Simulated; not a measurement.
# P3C2: from a guess to a relaxed structure, part 3 of 3

Aim: relax a trial structure of P3C2 and see where it ends.

DFT PBE, scalar-relativistic, plane waves, PAW. Earlier steps stand in the parts before.

## (5) Spin check on a coarse mesh

The input, input.yaml:

```yaml
crystal:
  lattice:
    - [2.935606418, 0.0, 0.0]
    - [-1.467803209, 2.5423097335, 0.0]
    - [0.0, 0.0, 8.8613349737]
  atoms:
    - { symbol: P, position: [0.0, 0.0, 0.6421910981] }
    - { symbol: P, position: [0.0, 0.0, 0.3578089019] }
    - { symbol: P, position: [0.6666666667, 0.3333333333, 0.0] }
    - { symbol: C, position: [0.6666666667, 0.3333333333, 0.5], spin: 1.0 }
    - { symbol: C, position: [0.3333333333, 0.6666666667, 0.0], spin: 1.0 }
basis:
  ecutwfc: 420
kpoints:
  mp_grid: { grid: [6, 6, 2] }
hamiltonian:
  xc: pbe
scf:
  occupations: { method: gaussian, width: 0.1 }
  lower_state_search: "off"
output:
  forces: true
  stress: true
  eigenvalues: true
  populations: true
magnetization:
  spin_polarized: true
```

Command:

```bash
$ dft run input.yaml --threads 1 --pin off --max-ram 2560MiB --backend cpu --events-out ev --progress --plain --runs-dir out
```

The program printed, cut to the lines that bear on the results:

```text
[...]
SCF converged after 24 iterations
Magnetization: 0.0001 μB (11.5000 up, 11.5000 down)
Absolute magnetization: 0.0001 μB (∫|ρ↑−ρ↓|, with the PAW one-centre terms)
Spin contamination: 0.0000 ħ² per cell (⟨S²⟩ above its minimum at these occupations)
[...]
  k-point 0 ↑: bands = ["-9.7881", "-8.4701", "-3.8811", "1.6137", "1.7339", "3.7739", "3.7739", "7.2064", "7.4741", "7.4741", "10.9123", "11.9007", "12.4508", "12.4508", "13.2497", "13.2497", "13.3619", "13.3619"]
[...]
--- Löwdin populations: 5 sites ---
  site symbol       q [e]    m [muB]
     0      P      4.5922     0.0000
     1      P      4.5922     0.0000
     2      P      3.8770    -0.0000
     3      C      4.6593     0.0000
     4      C      4.8767    -0.0000
  spilling = 0.017500 (of n_electrons = 23.000000)
```

Wall time 21 s (1 thread of Intel Xeon at 2.50GHz (Skylake/Cascade Lake), shared host); peak memory 0.34 GiB.

Site by site:

```tsv
atom	Löwdin electrons
P1	4.59
P2	4.59
P3	3.88
C4	4.66
C5	4.88
```

The Löwdin counts miss 0.40 of the 23 electrons, which the atomic orbitals do not span, so they are no charges.

The same cell is solved with trial moments on C. The largest site moment that stays is 0.00 μB and the cell's total 0.00 μB. The workflow keeps spin only above 0.25 μB on a site, so the next run goes without spin.

## (6) Relaxation on the finer mesh

The end of the coarse run is made exact in the group found at a tolerance of 0.06 Å and reduced to its primitive cell.

The input, input.yaml:

```yaml
crystal:
  lattice:
    - [2.935606418, 0.0, 0.0]
    - [-1.467803209, 2.5423097335, 0.0]
    - [0.0, 0.0, 8.8613349737]
  atoms:
    - { symbol: P, position: [0.0, 0.0, 0.6421910981] }
    - { symbol: P, position: [0.0, 0.0, 0.3578089019] }
    - { symbol: P, position: [0.6666666667, 0.3333333333, 0.0] }
    - { symbol: C, position: [0.6666666667, 0.3333333333, 0.5] }
    - { symbol: C, position: [0.3333333333, 0.6666666667, 0.0] }
basis:
  ecutwfc: 420
kpoints:
  mp_grid: { grid: [12, 12, 4] }
hamiltonian:
  xc: pbe
scf:
  occupations: { method: gaussian, width: 0.1 }
output:
  forces: true
  stress: true
  eigenvalues: true
  write_density: true
  write_potential: true
  elf: true
  volumetric_format: npy
relax:
  adjacent_minimum: "off"
  f_tol: 0.01
  max_steps: 80
  cell: { stress_tol: 0.05 }
```

Command:

```bash
$ dft run input.yaml --threads 1 --pin off --max-ram 2560MiB --backend cpu --events-out ev --progress --plain --runs-dir out
```

The program printed:

```text
Warning: RAYON_NUM_THREADS=1 ignored (pool sized by the plan → 1); use --threads N
Engine: dft, x86_64-unknown-linux-gnu
Pseudopotentials: kind: paw
Pseudopotential: P, paw, valence charge 5, recommended cutoff 420 eV (normal), P.paw
Pseudopotential: C, paw, valence charge 4, recommended cutoff 420 eV (normal), C.paw
Functional definition: PBE
  parameter kappa = 0.804
  parameter beta = 0.06672455060314922
  exchange = pbe_x(kappa = kappa, mu = beta*pi^2/3)
  correlation = pbe_c(beta = beta)
Crystal: 5 atoms, lattice volume = 66.134 Å³
Basis set: ecut = 420 eV, 1265 PW (Γ), exchange–correlation on 40×40×120 points (8 copies of the dense FFT grid, shifted against one another)
Bands: 17, of which v1, the nominal top of the filled ones, is band 12 counted from 1 (11 counted from 0)
Symmetry: 12 space group operations
Space group: P-6m2 (ITA 187), of the structure as read, at distance tolerance 4.0e-5 Å
k-points: 57 of 576 (time reversal used)
Non-local potential: P, projectors of the file, l = 0: 2, l = 1: 2, l = 2: 2
Non-local potential: C, projectors of the file, l = 0: 2, l = 1: 2, l = 2: 1
PAW form: soft (Blöchl's): semilocal exchange-correlation on the pseudo side does not see the compensation charge
PAW one-centre angular grid: P, 110 points (default); XC on 64 Gauss nodes
PAW one-centre angular grid: C, 110 points (default); XC on 64 Gauss nodes
Initial density: superposition of atomic densities (neutral atoms: chi_scale 0, normalization atom), corrected by the library's trained network
Initial wavefunctions: pseudopotential atomic-orbital guess
Functional: x = pbe(κ = 0.804, μ = 0.2195149727645171), c = pbe(β = 0.06672455060314922)
SCF iter   1: F=—  HF=-2763.137763 eV  |F-HF|=—  |Δ(HF+E_count)|=         —  Δρ=1.35e-2  dr2=9.71e-1  ethr=1.77e-3  ⟨swp⟩=6.5  Hψ=6342  notcnv=0
preconditioner: auto → none  [metal: Δε(μ)=0.026 eV  Ē_g=10.524 eV  σ=0.100 eV  W_gap=0.15  n_scr=6 (ndim 8)  ℏωp=21.9 eV  f_vac=0.000  D(μ)=3.05/eV (n_scr^D=38)  sad-step TF]
SCF iter   2: F=—  HF=-2763.119782 eV  |F-HF|=—  |Δ(HF+E_count)|=   1.80e-2  Δρ=1.09e-2  dr2=8.15e-1  ethr=1.77e-3  ⟨swp⟩=1.0  Hψ=1427  notcnv=0
SCF iter   3: F=—  HF=-2763.059702 eV  |F-HF|=—  |Δ(HF+E_count)|=   6.01e-2  Δρ=4.68e-3  dr2=3.17e-2  ethr=1.77e-3  ⟨swp⟩=2.0  Hψ=1173  notcnv=0
SCF iter   4: F=—  HF=-2763.057513 eV  |F-HF|=—  |Δ(HF+E_count)|=   2.19e-3  Δρ=1.29e-3  dr2=1.98e-3  ethr=1.38e-4  ⟨swp⟩=1.5  Hψ=1463  notcnv=0  defer=33
SCF iter   5: F=—  HF=-2763.057235 eV  |F-HF|=—  |Δ(HF+E_count)|=   2.77e-4  Δρ=4.06e-4  dr2=1.67e-4  ethr=8.60e-6  ⟨swp⟩=2.0  Hψ=1267  notcnv=0  defer=33
SCF iter   6: F=—  HF=-2763.057232 eV  |F-HF|=—  |Δ(HF+E_count)|=   2.86e-6  Δρ=1.08e-4  dr2=5.38e-6  ethr=7.26e-7  ⟨swp⟩=2.6  Hψ=1505  notcnv=0  defer=33
SCF iter   7: F=—  HF=-2763.057276 eV  |F-HF|=—  |Δ(HF+E_count)|=   4.36e-5  Δρ=1.95e-5  dr2=1.17e-7  ethr=2.34e-8  ⟨swp⟩=2.5  Hψ=1541  notcnv=0  defer=33
SCF iter   8: F=-2763.057276 eV  HF=-2763.057276 eV  |F-HF|=6.15e-9  |Δ(HF+E_count)|=   2.00e-7  Δρ=3.68e-6  dr2=5.40e-9  ethr=4.35e-10  ⟨swp⟩=13.5  Hψ=7754  notcnv=0
SCF 1 converged in 8 iterations: F = -2763.057276 eV  dr2 = 5.40e-9
relax step   1: F+E_penalty+E_count = -2763.05727616 eV  Δ(F+E_penalty+E_count) = +0.000e0 eV  max|allowed force component| = 1.746e-2 eV/Å  Δτ_max = 0.0000 Å  P = -0.150 GPa  Ω = 66.134 Å³  (8 SCF iters, dr2 threshold 1.00e-7 eV, accepted)
Crystal: 5 atoms, lattice volume = 68.581 Å³
Basis set: ecut = 420 eV, 1339 PW (Γ), exchange–correlation on 40×40×120 points (8 copies of the dense FFT grid, shifted against one another)
Initial density: handed on by an earlier stage of this run
Initial wavefunctions: those handed on with the density
iter 1 solved again at ethr=5.95e-5 eV; its pass at ethr=3.10e-3 eV (dr2=1.37e-2 eV) is discarded
SCF iter   1: F=—  HF=-2763.067230 eV  |F-HF|=—  |Δ(HF+E_count)|=         —  Δρ=3.49e-3  dr2=1.40e-2  ethr=5.95e-5  ⟨swp⟩=2.1  Hψ=7392  notcnv=0
preconditioner: auto → none  [metal: Δε(μ)=0.005 eV  Ē_g=10.496 eV  σ=0.100 eV  W_gap=0.03  n_scr=6 (ndim 8)  ℏωp=21.5 eV  f_vac=0.000  D(μ)=1.83/eV (n_scr^D=6)]
SCF iter   2: F=—  HF=-2763.065432 eV  |F-HF|=—  |Δ(HF+E_count)|=   1.80e-3  Δρ=1.34e-3  dr2=1.35e-3  ethr=5.95e-5  ⟨swp⟩=2.3  Hψ=1409  notcnv=0
SCF iter   3: F=—  HF=-2763.065371 eV  |F-HF|=—  |Δ(HF+E_count)|=   6.10e-5  Δρ=5.93e-4  dr2=2.57e-4  ethr=5.88e-6  ⟨swp⟩=1.2  Hψ=1027  notcnv=0
SCF iter   4: F=—  HF=-2763.065411 eV  |F-HF|=—  |Δ(HF+E_count)|=   3.93e-5  Δρ=1.34e-4  dr2=3.80e-5  ethr=1.12e-6  ⟨swp⟩=1.8  Hψ=1202  notcnv=0
SCF iter   5: F=—  HF=-2763.065410 eV  |F-HF|=—  |Δ(HF+E_count)|=   3.95e-7  Δρ=3.73e-5  dr2=1.00e-6  ethr=1.65e-7  ⟨swp⟩=2.2  Hψ=1301  notcnv=0
SCF iter   6: F=-2763.065410 eV  HF=-2763.065410 eV  |F-HF|=1.59e-8  |Δ(HF+E_count)|=   6.78e-8  Δρ=1.24e-5  dr2=5.55e-8  ethr=2.17e-9  ⟨swp⟩=12.3  Hψ=7897  notcnv=0
SCF 2 converged in 6 iterations: F = -2763.065410 eV  dr2 = 5.55e-8
relax step   2: F+E_penalty+E_count = -2763.06541047 eV  Δ(F+E_penalty+E_count) = -8.134e-3 eV  max|allowed force component| = 8.481e-2 eV/Å  Δτ_max = 0.0479 Å  P = -0.289 GPa  Ω = 68.581 Å³  energy of the carried Pulay correction = -2.316e-3 eV  (6 SCF iters, dr2 threshold 5.00e-7 eV, accepted)
Crystal: 5 atoms, lattice volume = 68.013 Å³
Basis set: ecut = 420 eV, 1303 PW (Γ), exchange–correlation on 40×40×120 points (8 copies of the dense FFT grid, shifted against one another)
iter 1 solved again at ethr=3.98e-6 eV; its pass at ethr=3.10e-3 eV (dr2=9.14e-4 eV) is discarded
SCF iter   1: F=—  HF=-2763.067380 eV  |F-HF|=—  |Δ(HF+E_count)|=         —  Δρ=1.04e-3  dr2=8.68e-4  ethr=3.98e-6  ⟨swp⟩=3.0  Hψ=6886  notcnv=0
preconditioner: auto → none  [metal: Δε(μ)=0.016 eV  Ē_g=10.515 eV  σ=0.100 eV  W_gap=0.09  n_scr=6 (ndim 8)  ℏωp=21.6 eV  f_vac=0.000  D(μ)=1.91/eV (n_scr^D=6)]
SCF iter   2: F=—  HF=-2763.067167 eV  |F-HF|=—  |Δ(HF+E_count)|=   2.13e-4  Δρ=3.37e-4  dr2=7.84e-5  ethr=3.77e-6  ⟨swp⟩=2.0  Hψ=1525  notcnv=0
SCF iter   3: F=—  HF=-2763.067188 eV  |F-HF|=—  |Δ(HF+E_count)|=   2.12e-5  Δρ=1.20e-4  dr2=1.87e-5  ethr=3.41e-7  ⟨swp⟩=2.5  Hψ=1537  notcnv=0
SCF iter   4: F=—  HF=-2763.067187 eV  |F-HF|=—  |Δ(HF+E_count)|=   1.02e-6  Δρ=4.63e-5  dr2=2.29e-6  ethr=8.12e-8  ⟨swp⟩=1.3  Hψ=1002  notcnv=0
iter 5 did not close the SCF: its close was put off for the readings that it lacked (scf_convergence_deferred on its scf_iter line)
SCF iter   5: F=-2763.067187 eV  HF=-2763.067187 eV  |F-HF|=5.45e-8  |Δ(HF+E_count)|=   4.66e-8  Δρ=1.30e-5  dr2=1.23e-7  ethr=9.95e-9  ⟨swp⟩=1.1  Hψ=973  notcnv=0
SCF iter   6: F=-2763.067187 eV  HF=-2763.067187 eV  |F-HF|=1.55e-9  |Δ(HF+E_count)|=   9.19e-9  Δρ=3.76e-6  dr2=3.99e-9  ethr=5.36e-10  ⟨swp⟩=8.7  Hψ=7396  notcnv=0
SCF 3 converged in 6 iterations: F = -2763.067187 eV  dr2 = 3.99e-9
relax step   3: F+E_penalty+E_count = -2763.06718717 eV  Δ(F+E_penalty+E_count) = -1.777e-3 eV  max|allowed force component| = 7.437e-3 eV/Å  Δτ_max = 0.0119 Å  P = -0.135 GPa  Ω = 68.013 Å³  energy of the carried Pulay correction = -1.786e-3 eV  (6 SCF iters, dr2 threshold 5.00e-7 eV, accepted)
[... 11 lines left out ...]
relax step   4: F+E_penalty+E_count = -2763.06737035 eV  Δ(F+E_penalty+E_count) = -1.832e-4 eV  max|allowed force component| = 2.106e-3 eV/Å  Δτ_max = 0.0020 Å  P = -0.019 GPa  Ω = 67.878 Å³  energy of the carried Pulay correction = -1.659e-3 eV  (6 SCF iters, dr2 threshold 9.80e-8 eV, accepted)
[... 11 lines left out ...]
relax step   5: F+E_penalty+E_count = -2763.07011785 eV  Δ(F+E_penalty+E_count) = -2.748e-3 eV  max|allowed force component| = 2.828e-3 eV/Å  Δτ_max = 0.0000 Å  P = +0.040 GPa  Ω = 67.878 Å³  stress off target by 1.39e-1 GPa  SCF on the basis re-selected at this cell (its energy is not comparable with the rows above)  (6 SCF iters)
[... 12 lines left out ...]
relax step   6: F+E_penalty+E_count = -2763.07000228 eV  Δ(F+E_penalty+E_count) = +1.156e-4 eV  max|allowed force component| = 1.395e-3 eV/Å  Δτ_max = 0.0040 Å  P = +0.013 GPa  Ω = 68.096 Å³  energy of the carried Pulay correction = -2.314e-4 eV  (6 SCF iters, dr2 threshold 4.83e-8 eV, accepted)
iter 1 solved again at ethr=9.61e-7 eV; its pass at ethr=3.10e-3 eV (dr2=2.21e-4 eV) is discarded
SCF iter   1: F=—  HF=-2763.070196 eV  |F-HF|=—  |Δ(HF+E_count)|=         —  Δρ=1.20e-5  dr2=1.42e-8  ethr=9.61e-7  ⟨swp⟩=3.2  Hψ=8926  notcnv=0
eigensolver tolerance schedule: the retry pair's looser diagonalisation over-reported the residual by 15578.58 of it (diagonalisation noise at an unbounded share of the residual, at the tolerance the schedule requests for it); recorded, not acted on — ethr = c·dr2/N_el stays at c = 1.0e-1
preconditioner: auto → none  [metal: Δε(μ)=0.021 eV  Ē_g=10.516 eV  σ=0.100 eV  W_gap=0.12  n_scr=6 (ndim 8)  ℏωp=21.6 eV  f_vac=0.000  D(μ)=1.93/eV (n_scr^D=6)]
SCF iter   2: F=—  HF=-2763.070225 eV  |F-HF|=—  |Δ(HF+E_count)|=   2.91e-5  Δρ=5.99e-6  dr2=5.11e-9  ethr=6.17e-11  ⟨swp⟩=3.6  Hψ=2273  notcnv=0
SCF iter   3: F=—  HF=-2763.070225 eV  |F-HF|=—  |Δ(HF+E_count)|=   2.76e-8  Δρ=2.05e-6  dr2=2.11e-9  ethr=2.22e-11  ⟨swp⟩=2.4  Hψ=1613  notcnv=0
iter 4 did not close the SCF: its close was put off for the readings that it lacked (scf_convergence_deferred on its scf_iter line)
SCF iter   4: F=-2763.070225 eV  HF=-2763.070225 eV  |F-HF|=5.00e-11  |Δ(HF+E_count)|=   3.25e-9  Δρ=3.64e-7  dr2=4.31e-11  ethr=9.19e-12  ⟨swp⟩=1.6  Hψ=1273  notcnv=0
iter 5 did not close the SCF: its close was put off for the readings that it lacked (scf_convergence_deferred on its scf_iter line)
SCF iter   5: F=-2763.070225 eV  HF=-2763.070225 eV  |F-HF|=7.73e-12  |Δ(HF+E_count)|=  7.05e-11  Δρ=7.78e-8  dr2=1.23e-11  ethr=1.00e-12  ⟨swp⟩=1.7  Hψ=1254  notcnv=0
SCF iter   6: F=-2763.070225 eV  HF=-2763.070225 eV  |F-HF|=4.55e-13  |Δ(HF+E_count)|=  2.27e-12  Δρ=2.98e-8  dr2=7.51e-13  ethr=1.00e-12  ⟨swp⟩=6.2  Hψ=5194  notcnv=0
SCF 7 converged in 6 iterations: F = -2763.070225 eV  dr2 = 7.51e-13
relax step   7: F+E_penalty+E_count = -2763.07022481 eV  Δ(F+E_penalty+E_count) = -2.225e-4 eV  max|allowed force component| = 1.349e-3 eV/Å  Δτ_max = 0.0000 Å  P = +0.015 GPa  Ω = 68.096 Å³  stress off target by 3.05e-2 GPa  SCF on the basis re-selected at this cell (its energy is not comparable with the rows above)  (6 SCF iters)
basis re-selected at this cell: Δ(F+E_penalty+E_count) = -2.225e-4 eV, ΔP = +0.002 GPa vs the last step (what re-selecting the basis moved, of the pressure what is left beyond the Pulay correction that the steps carried, after the strain that the cell walked since its last selection, with what the two solves' SCF thresholds leave and, on support functions, any second-order correction that the steps lacked; it is no measure of the basis error at this ecutwfc). This SCF's stress stands 3.05e-2 GPa from its target on what of the cell is left free (relax.cell.stress_tol is 5.00e-2 GPa) and its largest allowed force component is 1.35e-3 eV/Å (relax.f_tol is 1.00e-2 eV/Å): within both
SCF converged after 6 iterations
Free energy (F): -2763.070225 eV
Harris-Foulkes:  -2763.070225 eV  (|F-HF|=4.55e-13)
Internal energy: -2763.060564 eV  (E = F + TS)
E sigma→0 (E₀):  -2763.065395 eV
Entropy (-TS):   -0.009660 eV (-1.932 meV/atom)
Fermi energy:    9.162111 eV
--- Per-component energies (eV) ---
  E_band       = 23.429184
  E_kinetic    = 390.394247
  E_local      = -509.672832  (includes V_loc(G=0)·N_el)
  E_nonlocal   = 153.625424
  E_hartree    = 162.252584
  E_xc         = -279.960022
  E_vxc        = -300.796289  (∫ρ·V_xc dr)
  E_paw        = -1905.303950  (= ΣΔE_a)
  E_vpaw       = -34.626550  (= ΣTr[D̂ρ^β])
  E_aug_tail   = 0.000025  (compensation charges beyond the density's cutoff)
  E_ewald      = -774.396041
  E_smearing   = -0.009660  (= −TS)
  E_closure    = -0.000000  (closes the sum)
  Σ components = -2763.070225   (vs F -2763.070225, Δ=0.00e0)
--- Forces (eV/Å), atoms counted from 1 ---
  atom   1  P      0.00000000    -0.00000000     0.00134909
  atom   2  P     -0.00000000    -0.00000000    -0.00134909
  atom   3  P      0.00000000    -0.00000000    -0.00000000
  atom   4  C     -0.00000000     0.00000000     0.00000000
  atom   5  C     -0.00000000     0.00000000     0.00000000
  max |Σ_I F_I| component: 1.67e-16 eV/Å
--- Stress (GPa, compression-positive) ---
        0.006882      -0.000000       0.000000
        0.000000       0.006882       0.000000
        0.000000       0.000000       0.030473
  P = ⅓ Tr σ = 0.0147 GPa (0.147 kbar)
--- Band table (eV; the first three rows and the last of 57) ---
  k-point 0: bands = ["-10.3342", "-8.8287", "-4.2361", "1.1541", "1.3638", "3.2512", "3.2512", "6.5848", "7.1952", "7.1952", "10.4638", "11.5499", "12.0105", "12.0105", "12.9699", "12.9699", "13.0903"]
  k-point 1: bands = ["-10.3334", "-8.8315", "-4.2179", "0.5985", "2.0782", "3.2510", "3.2510", "6.1993", "7.1953", "7.1953", "10.7980", "11.4949", "12.0081", "12.0081", "12.9650", "12.9650", "13.0994"]
  k-point 2: bands = ["-10.3325", "-8.8342", "-4.1994", "0.3536", "2.5189", "3.2510", "3.2510", "5.8072", "7.1953", "7.1953", "11.2434", "11.2956", "12.0056", "12.0056", "12.9608", "12.9608", "13.1079"]
  k-point 56: bands = ["-5.4949", "-4.4593", "-3.2632", "-3.1990", "-1.7853", "0.9563", "1.1626", "2.4066", "5.4907", "5.5851", "5.9210", "7.1251", "10.0777", "10.5209", "11.1346", "12.4459", "13.7842"]
--- Relaxed structure (5 steps of the walk, 5 accepted, 2 SCFs on fresh bases) ---
  F+E_penalty+E_count = -2763.07022481 eV   max|allowed force component| = 1.349e-3 eV/Å   (the final SCF, on the basis selected at the relaxed cell)
  cell:  # Å, volume = 68.0957 Å³
    - [2.9277083223948255, 0.0, -3.1043455599579774e-50]
    - [-1.4638541611974127, 2.5354697820650403, 1.5304644437369804e-18]
    - [-9.370685972151121e-50, 5.334502685720499e-18, 9.173469503899799]
  atoms:
    - { symbol: P, position: [1.5405104090190827e-17, -8.909387847690577e-17, 0.637911166281042] }
    - { symbol: P, position: [1.5681140597568746e-17, -8.854180546214992e-17, 0.3620888337189581] }
    - { symbol: P, position: [0.6666666666666666, 0.33333333333333326, 1.5661057672464665e-19] }
    - { symbol: C, position: [0.6666666666666666, 0.33333333333333326, 0.5] }
    - { symbol: C, position: [0.3333333333333334, 0.6666666666666667, 1.566105767246466e-19] }
```

Wall time 2 min (1 thread of Intel Xeon at 2.50GHz (Skylake/Cascade Lake), shared host); peak memory 0.4 GiB.

Relaxation path:

| step | energy from step 1 (eV/cell) | largest force component (eV/Å) | pressure (GPa) | volume (Å³) |
| --- | --- | --- | --- | --- |
| 1 | 0.0000 | 0.0175 | -0.15 | 66.13 |
| 2 | -0.0081 | 0.0848 | -0.29 | 68.58 |
| 3 | -0.0099 | 0.0074 | -0.13 | 68.01 |
| 4 | -0.0101 | 0.0021 | -0.02 | 67.88 |
| 5 | -0.0128 | 0.0028 | 0.04 | 67.88 |
| 6 | -0.0127 | 0.0014 | 0.01 | 68.10 |
| 7 | -0.0129 | 0.0013 | 0.01 | 68.10 |

Step 1 is the start. Steps 5, 7 each repeat the geometry before them on a plane-wave basis chosen anew, so the energy can jump there without any move.

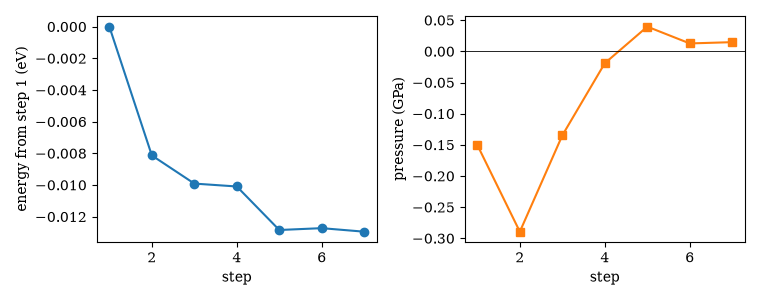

Energy and pressure along the relaxation.

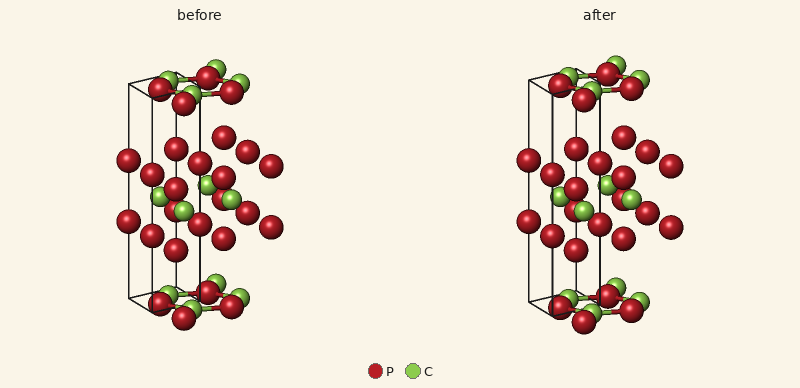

Before and after, at one scale.

|  | before | after | change |
| --- | --- | --- | --- |
| a (Å) | 2.936 | 2.928 | -0.3 % |
| b (Å) | 2.936 | 2.928 | -0.3 % |
| c (Å) | 8.861 | 9.173 | +3.5 % |
| volume (Å³/atom) | 13.23 | 13.62 | +3.0 % |
| shortest distance (Å) | 1.695 | 1.690 | -0.3 % |
| space group (0.01 Å) | P-6m2 | P-6m2 | same |

The run keeps the 12 symmetry operations of the start, so it could not have lowered the symmetry.

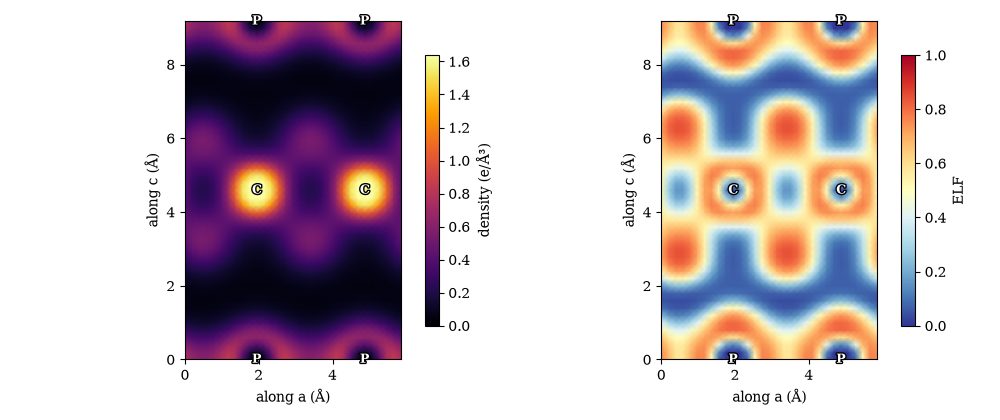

Density (left) and ELF (right) in a lattice plane of the grid's cell (edges 2.93 and 9.17 Å, at 0.333 of the third edge), which holds P and C. Only atoms in the plane are labelled. Both are smooth fields of the valence electrons: close to the nuclei they are not physical.

The highest ELF values outside the cores: 0.93 beside P, off the lines to its neighbours, 0.7 Å from P; 0.91 on the C–P line, 0.7 Å from C.

## (7) What came out

This closing draws on all 3 parts. Changes of volume or cell count from the first structure of part 1.

| quantity | value |
| --- | --- |
| symmetry at the end (tolerance 0.05 Å) | space group P-6m2 (No. 187) |
| conventional cell | a = 2.928 Å, b = 2.928 Å, c = 9.173 Å, α = 90.00°, β = 90.00°, γ = 120.00° |
| volume | 13.62 Å³/atom |
| energy over the elements, black P | +1.17 eV/atom |
| gap on the mesh | none (metal) |

What this shows: The space group P-6m2 (No. 187) is kept, and the volume per atom shrinks by 15.6 % from the first guess. With a positive formation energy it can't be a ground state. No finished test with a distortion of lower symmetry is shown, so the end may be a saddle point. Layers here are held mostly by dispersion, which this level lacks, so their spacing and the stiffness across them are unreliable there. Other magnetic orders were not searched.
